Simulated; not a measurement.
# The band structure of SnPbTeSe

SnPbTeSe (space group R3m, No. 160); a = 4.380 Å and c = 21.444 Å. These bands were computed with LDA (a plane-wave cutoff of 420 eV and 9 × 9 × 9 k-points). Dots are the computed points. Zero is the top of the valence band.

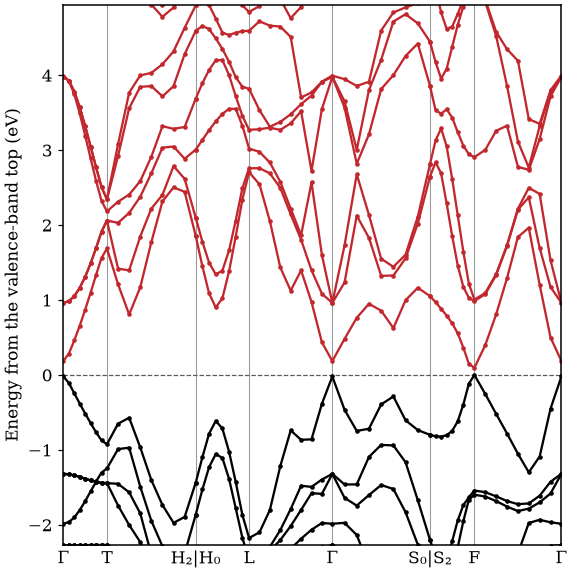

## Read from the plot

1. Where on the path does the valence band peak?
2. Where does the lowest empty state lie?
3. Is the gap on this path direct, and how large is it?

## Answers

1. At F.
2. At F.
3. Direct, 0.10 eV.

Spin–orbit coupling is left out; with Pb and Te in the crystal it would split and shift some of these bands, gaps included. The structure is taken as given: this run doesn't tell whether it is the form that the compound takes at room conditions.

What the underlying runs cost (LDA, SnTePbSe, 4 atoms, k-mesh 9×9×9, cutoff 420 eV), all on 2 threads of Intel Xeon Platinum 8259CL at 2.50GHz (Skylake/Cascade Lake), shared host:

| run | dense mesh | wall time |
| --- | --- | --- |
| SCF | – | 27 s |
| SCF, dense-mesh levels and bands, from a saved state | 18×18×18 | 2.1 min |
